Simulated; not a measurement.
# MgS (F-43m):I_S, thermodynamic levels from a 72-atom cell

Charge states of I_S in MgS (F-43m), set against the band edges. Model: a cell of 72 host atoms with 1 S taken out and 1 I put in.

Calculated with an electronic-structure code; place-levels on LDA runs: charge-transition levels and formation energies with image-charge correction and potential alignment at the atomic sites.

## (1) The starting structure

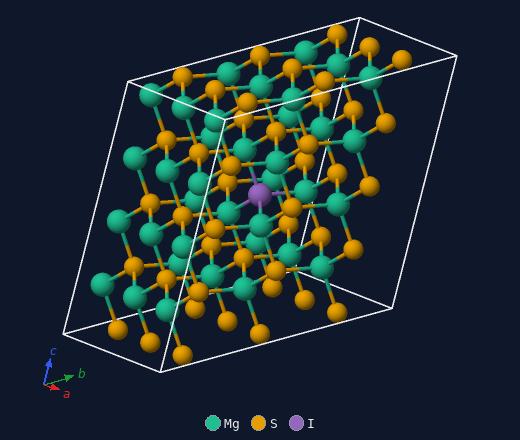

The starting structure, seen slightly off an axis (magnesium teal, sulfur orange, iodine purple). Some periodic images of atoms are drawn too.

The cell holds 72 atoms: 36 Mg, 35 S and 1 I. Its edges and angles: a = 11.864 Å, b = 11.864 Å, c = 15.819 Å, α = 60.0°, β = 60.0°, γ = 60.0°. It derives from MgS (space group F-43m). Nearest the centre at fractional (0.417, 0.417, 0.562): I38 at 0.00 Å, Mg45 at 2.42 Å, Mg37 at 2.42 Å, Mg39 at 2.42 Å, Mg61 at 2.42 Å, S14 at 3.95 Å, S32 at 3.95 Å, S16 at 3.95 Å.

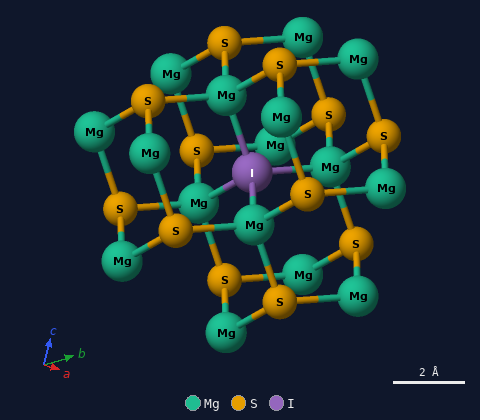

The atoms within 5 Å of the centre.

Known beforehand: the electronic dielectric constant, 4.19, and the static one, 6.60, computed on the host (DFPT, LDA).

The cell's shortest repeat is 11.9 Å.

## (2) The runs of each charge state

A transition level is the Fermi level at which two charge states cost the same, so each charge needs its own total energy, at its own relaxed structure.

Random displacements of about 0.03 Å break the site symmetry at the start, so that the relaxation can reach a distorted minimum if there is one. Forces are taken at one point at (¼, ¼, ¼). The cell holds 1 electron fewer than the neutral one, with a uniform background that keeps it neutral on the whole.

One of the inputs; charge, spin and start change from state to state.

qp1.relax/input.yaml reads:

```yaml
crystal:
  lattice:
    - [0.0, 8.3894084, 8.3894084]
    - [8.3894084, 0.0, 8.3894084]
    - [11.18587786, 11.18587786, 0.0]
  atoms:
    - { symbol: Mg, position: [0.0, 0.0, 0.0] }
    - { symbol: S, position: [0.08333333, 0.08333333, 0.0625] }
[... 11 atom lines left out ...]
    - { symbol: S, position: [0.08333333, 0.41666667, 0.5625] }
[... 1 atom line left out ...]
    - { symbol: S, position: [0.08333333, 0.41666667, 0.8125] }
[... 5 atom lines left out ...]
    - { symbol: S, position: [0.08333333, 0.75, 0.5625] }
[... 7 atom lines left out ...]
    - { symbol: S, position: [0.41666667, 0.08333333, 0.5625] }
[... 1 atom line left out ...]
    - { symbol: S, position: [0.41666667, 0.08333333, 0.8125] }
[... 3 atom lines left out ...]
    - { symbol: S, position: [0.41666667, 0.41666667, 0.3125] }
    - { symbol: Mg, position: [0.33333333, 0.33333333, 0.5] }
    - { symbol: I, position: [0.41666667, 0.41666667, 0.5625] }
    - { symbol: Mg, position: [0.33333333, 0.33333333, 0.75] }
    - { symbol: S, position: [0.41666667, 0.41666667, 0.8125] }
[... 2 atom lines left out ...]
    - { symbol: Mg, position: [0.33333333, 0.66666667, 0.25] }
    - { symbol: S, position: [0.41666667, 0.75, 0.3125] }
    - { symbol: Mg, position: [0.33333333, 0.66666667, 0.5] }
    - { symbol: S, position: [0.41666667, 0.75, 0.5625] }
    - { symbol: Mg, position: [0.33333333, 0.66666667, 0.75] }
[... 5 atom lines left out ...]
    - { symbol: Mg, position: [0.66666667, 0.0, 0.5] }
    - { symbol: S, position: [0.75, 0.08333333, 0.5625] }
[... 5 atom lines left out ...]
    - { symbol: S, position: [0.75, 0.41666667, 0.3125] }
    - { symbol: Mg, position: [0.66666667, 0.33333333, 0.5] }
    - { symbol: S, position: [0.75, 0.41666667, 0.5625] }
[... 9 atom lines left out ...]
    - { symbol: S, position: [0.75, 0.75, 0.8125] }
  host:
    repeats: [3, 3, 4]
    atoms:
      - { symbol: Mg, position: [0.0, 0.0, 0.0] }
      - { symbol: S, position: [0.25, 0.25, 0.25] }
total_charge: 1
basis:
  ecutwfc: 420
  xc_grid: 2
hamiltonian:
  xc: lda
kpoints:
  mp_grid: { grid: [1, 1, 1], shift: [0.25, 0.25, 0.25] }
scf:
  occupations: { method: fixed }
  max_iter: 80
output:
  forces: true
  charged_corrections:
    epsilon: 4.19
    static_epsilon: 6.6
    defect_position: [0.416667, 0.416667, 0.5625]
relax:
  f_tol: 0.02
  max_steps: 80
  random_displacement: { amplitude: 0.03, seed: 222 }
checkpoint:
  write: "../qp1.relax.run"
  compress: false
  write_wavefunctions: true
  write_every: 100000
```

Launch:

```
$ dft run input.yaml --threads 4 --pin off --max-ram 6594MiB --backend cpu --events-out ev --progress --plain --runs-dir out
```

The run of this state that the levels use, under LDA:

qp1.point/input.yaml reads:

```yaml
crystal:
  checkpoint: "../qp1.relax.run"
  host: checkpoint
total_charge: 1
basis:
  ecutwfc: 420
  xc_grid: 2
hamiltonian:
  xc: lda
kpoints:
  mp_grid: { grid: [1, 1, 1], shift: [0.25, 0.25, 0.25] }
scf:
  occupations: { method: fixed }
  max_iter: 80
output:
  forces: true
  eigenvalues: true
  charged_corrections:
    epsilon: 4.19
    static_epsilon: 6.6
    defect_position: [0.416667, 0.416667, 0.5625]
  eigenstates: { localisation: true }
  populations: true
  band_densities: [{ bands: [v1, v1] }, { bands: [c1, c1] }]
  write_density: true
  write_potential: true
  volumetric_format: npy
checkpoint:
  write: "../qp1.point.run"
  compress: false
  write_wavefunctions: false
  write_every: 100000
```

Relaxations under LDA at one point at (¼, ¼, ¼); times on 4 threads of Arm Neoverse V2, shared host:

```
charge  moment (μB)  occupations    outcome  steps  largest displacement against the far atoms (Å)     time
     0            1        fixed  converged      5                                            0.42  4.7 min
    +1            0        fixed  converged      5                                            0.42     97 s
```

Single points under LDA at one point at (¼, ¼, ¼); times on 4 threads of Arm Neoverse V2, shared host:

```
charge  moment (μB)  occupations    outcome     time
     0            1        fixed  converged  2.1 min
    +1            0        fixed  converged     40 s
```

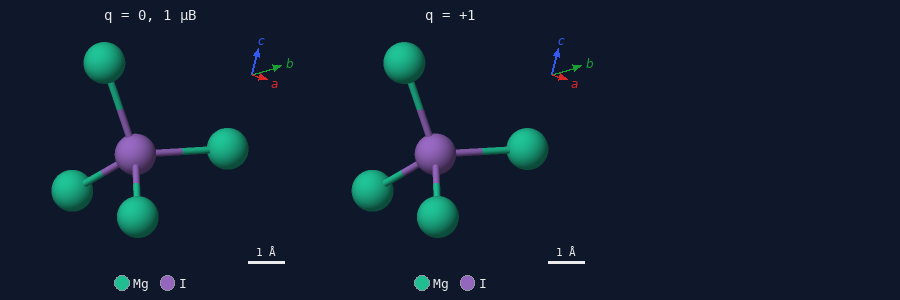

The structures near the centre after relaxation with LDA, by charge.

Distances (Å) from I38 to the nearest atoms after relaxation with LDA:

```
charge  moment (μB)       1.       2.       3.       4.      5.      6.
     0            1  Mg 2.81  Mg 2.82  Mg 2.82  Mg 2.83  S 3.99  S 3.99
    +1            0  Mg 2.80  Mg 2.80  Mg 2.80  Mg 2.81  S 3.98  S 3.98
```

## (3) Placing the levels, LDA

A charged cell interacts with its images and the background, and its potential has another zero than the host's. place-levels removes the first by a point-charge model, screened by the static dielectric constant since the ions have relaxed around the charge, and the second by comparing potentials at atoms far from the defect.

The host is a run of the defect-free crystal in the same cutoffs, grids and k-points, so that basis and sampling errors cancel in part in the differences. The host is run in a cell of 18 atoms on a matching mesh. Its band edges are searched through the zone by a band path, so the gap is smaller than, or equal to, that on the mesh.

levels.point.yaml reads:

```yaml
host:
  run: host.point.run
states: [q0_M1.point.run, qp1.point.run]
geometry_from:
  q0_M1.point.run: q0_M1.relax.run
  qp1.point.run: qp1.relax.run
  host.point.run: host.relax.run
```

Launch:

```
$ dft place-levels levels.point.yaml -- --threads 4 --pin off --max-ram 6594MiB
```

Numbers of over 12 decimals in the logs are rounded to 6 here.

The log of the run:

```text
(+1/0) 3.382 eV above the valence edge (+3.399 eV without the band-filling correction), in the conduction band
  edges by lda, gap 3.361 eV; the host is sampled to repeats of 11.86 Å
  the defect's cells are sampled to repeats of 11.86 Å, like sampling
  charge +1: -106353.6069 eV with its correction of +0.398 eV, at epsilon 6.6, aligned at sites: +0.1316 eV, mean over 37 atomic sites at or beyond 5.93 Å from the defect at [0.4167, 0.4167, 0.5625], with +0.000537 for the charge's moments and without [...]
  charge 0: +0.000 eV for its dipole among its images, +0.001 omitted
  of states[1] (qp1.point.run): how wide its charge is, is not read beside other atoms or cores, and a band state would take no correction. [...]
  of states[0] (q0_M1.point.run): a band-filling correction moves a carrier to the host's band edge, which changes its energy by -0.017 eV
```

Wall time 0.13 s (4 threads of Arm Neoverse V2, shared host).

Under LDA the gap is 3.36 eV, (+1/0) 3.38 (outside the gap) (with band filling) eV.

Levels between the charges placed, in eV above the valence top:

```
     gap (eV)  (+1/0)
LDA      3.36    3.38
```

Corrections by state:

```
charge  moment (μB)  image terms and alignment (eV)  band filling (eV)  ε used  over the lowest of its charge, as the program ranks them, band filling apart (eV)
    +1          0.0                           0.398                  -    6.60                                                                              0.000
     0          1.0                           0.000             -0.017       -                                                                              0.000
```

From the program's caveats on the states, each cut to its opening words:

- charge +1: how wide its charge is, is not read beside other atoms or cores, and a band state would take no correction
- charge 0 (1 μB): a band-filling correction moves a carrier to the host's band edge, which changes its energy by -0.017 eV

The charge transition levels (eV, zero at the valence-band top of the host):

```
     conduction bottom  valence top
I_S               3.36         0.00
```

```
      level  energy (eV)
I_S  (+1/0)         3.38
```

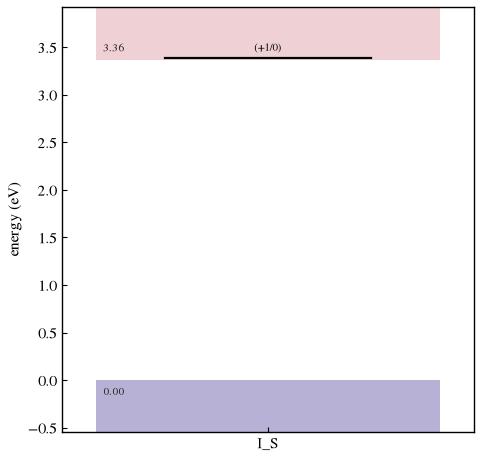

Charge transition levels. Shaded: valence and conduction bands.

## (4) Placing the levels, PBEsol

PBEsol on the same structure is run to see how far the result rests on the functional, though not on the errors that semilocal functionals share.

qp1.pbesol/input.yaml, as its differences from qp1.point/input.yaml of step 2:

```diff
@@ -8,3 +8,3 @@
 hamiltonian:
-  xc: lda
+  xc: pbesol
 kpoints:
@@ -12,3 +12,3 @@
 scf:
-  occupations: { method: fixed }
+  occupations: { method: fermi_dirac, width: 0.01 }
   max_iter: 80
@@ -28,3 +28,4 @@
 checkpoint:
-  write: "../qp1.point.run"
+  read: "../qp1.relax.run"
+  write: "../qp1.pbesol.run"
   compress: false
```

It took 39 s on 4 threads; peak memory 3 GiB; 2.5 min of CPU time.

levels.pbesol.yaml reads:

```yaml
host:
  run: host.pbesol.run
states: [q0_M1.pbesol.run, qp1.pbesol.run]
geometry_from:
  q0_M1.pbesol.run: q0_M1.relax.run
  qp1.pbesol.run: qp1.relax.run
  host.pbesol.run: host.relax.run
chemical_potentials:
  S:
    energy: -884.879081
    dataset: "<sha256 of the dataset>"
  I:
    energy: -7432.288513
    dataset: <sha256 of the dataset>
```

Launch:

```
$ dft place-levels levels.pbesol.yaml -- --threads 4 --pin off --max-ram 6594MiB
```

The log of the run:

```text
(+1/0) 3.481 eV above the valence edge, in the conduction band
formation energy of charge +1: -0.305 eV with the Fermi level at the valence edge
formation energy of charge 0: +3.176 eV with the Fermi level at the valence edge
  edges by pbesol, gap 3.469 eV; the host is sampled to repeats of 11.86 Å
[... the lines on each state left out ...]
```

Wall time 0.13 s (4 threads).

Under PBEsol the gap is 3.47 eV, (+1/0) 3.48 (outside the gap) eV; the stage before (LDA) gave a gap of 3.36 eV and levels within 0.10 eV of these.

## (5) The ladder

Levels between neighbouring charges, in eV above each run's own valence top:

```
                                     gap (eV)  (+1/0)  CPU time a state at this stage (restarts are quicker than cold starts)
                     LDA, (¼, ¼, ¼)      3.36    3.38                                                                 5.5 min
PBEsol on LDA structures, (¼, ¼, ¼)      3.47    3.48                                                                 5.1 min
```

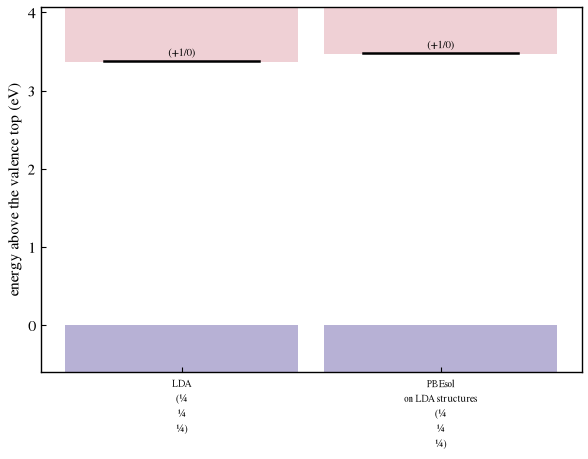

Levels between stable charges at each rung, each against its own band edges (shaded).

## (6) Summary of results

| Property | Result |
| --- | --- |
| gap of the host | 3.36 eV (LDA) |
| level (plus 1/0) | 3.38 eV above the valence top, past the conduction bottom (3.40 eV above the valence top without the band-filling term) |
| lowest of the charges placed, just above the valence top (0.02 eV) | +1 |
| lowest of the charges placed, just below the conduction bottom (0.02 eV) | +1 |

Of the charges placed (0 and +1), +1 is the lowest from 0.02 eV above the valence top to 0.02 eV below the conduction bottom, a gap of 3.36 eV. Charges above +1 and below 0 were not placed, so these runs say nothing of levels that involve them. States placed: +1 at 0 μB; 0 at 1 μB. Other spin states or structures, where not listed, weren't placed. The program finds carriers beyond a band edge of the host and adds a band-filling term at charge 0 (-0.02 eV); steps to such a charge show no bound level, and a defect level inside a band would be read the same way. Keep in mind: one k-point off the zone centre stands for the whole zone; LDA makes the gap too small and tends to spread out bound carriers; spin–orbit coupling, which can matter with heavy atoms, is left out.

[Logs are printed without paths, hosts, clocks, repeated set-up lines and the standing remarks that a program may print on its own settings, such as how far it seeks lower states.]

[Hosts, paths, dates, database ids (printed as entryN), source tags and the programs' standing remarks are cut or masked in the printed files.]

[Where a table of states has a column of steps, it counts the stored structures, which are thinned; the runs took as many ionic steps or more.]

[A defect's name tells the site on which it was built; relaxed atoms can leave that site.]

[For some hosts the program warned that the k-mesh of the response run may be too coarse for force constants and the static dielectric constant; such warnings are not shown here.]
